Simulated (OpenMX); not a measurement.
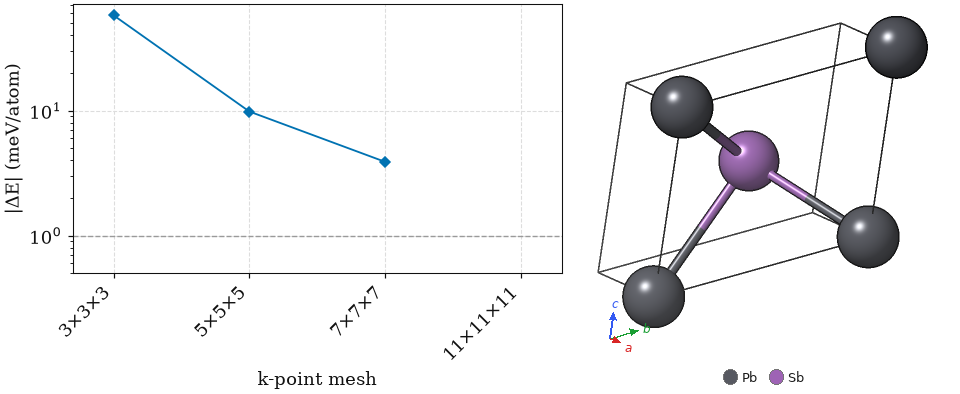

Beside the plot: the structure.

Convergence test: the k-point mesh is varied and all else is held.
The run: SbPb (Cm, 2 atoms in the cell), by Kohn-Sham DFT of a periodic cell, PBE, OpenMX 2013 PBE set in OpenMX 3.8.5; Fermi–Dirac smearing of 0.05 eV.
ΔE is the free energy less its value at the densest setting, 11×11×11.
Dashed lines or grey bands mark the tolerance: 1 meV/atom.
The atoms sit off their equilibrium sites.

> What is enough for the free energy to 1 meV/atom?

The free energy at the last setting but one, 7×7×7, is still more than 1 meV/atom from the densest setting's value, so the scan doesn't show it converged. It is off by 58 meV/atom at 3×3×3, 9.8 meV/atom at 5×5×5 and 3.9 meV/atom at 7×7×7 (always above it). The system is metallic at this level, and the Fermi surface makes the k-point sum converge slowly and unevenly.

Cost: 4 timed runs behind this (PBE single point; inputs of 2 atoms) needed 85 s to 2.5 min of wall time each, on one thread of Arm Neoverse V2. Launch command: `openmx SbPb.dat -nt 1 > SbPb.std`. The hosts were shared, so the times are rough.
